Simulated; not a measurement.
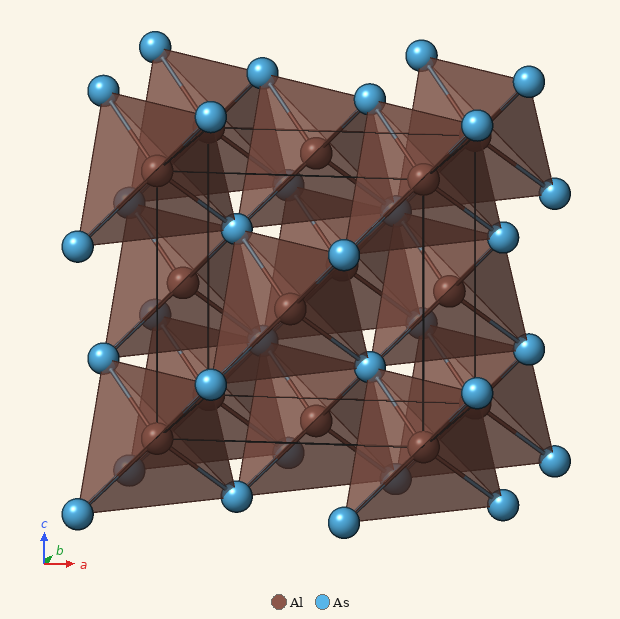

This polyhedral model is shown slightly off an axis. One conventional unit cell is outlined, and atoms on its boundary appear in each equivalent place. Some atoms of the next cells are drawn as well.

Describe the crystal.

Its composition is AlAs. The symmetry is that of F-43m (No. 216), on a face-centred cubic lattice. Its structure type: zinc blende (sphalerite type). It has 8 atoms to the cell (4 Al, 4 As). The polyhedra are AlAs4 tetrahedra; they share corners. Al is coordinated by four As in a tetrahedral arrangement. Each As atom has four Al in a tetrahedral arrangement around it. The bonds build a three-dimensional framework.

Source of the structure: a structure listed in the Materials Project, with elements exchanged, so it need not be a known form of the compound. Earlier steps of the study may have refined or changed the cell and positions. A calculation with the program used it as input.

Time and hardware: the run behind this (8 atoms in its input, 2 SCF iterations) needed 18 s of wall time on one thread of Intel Xeon 6975P-C (Granite Rapids), with a peak memory of 0.48 GiB. The host was shared, so the time is rough. The program was a development build.
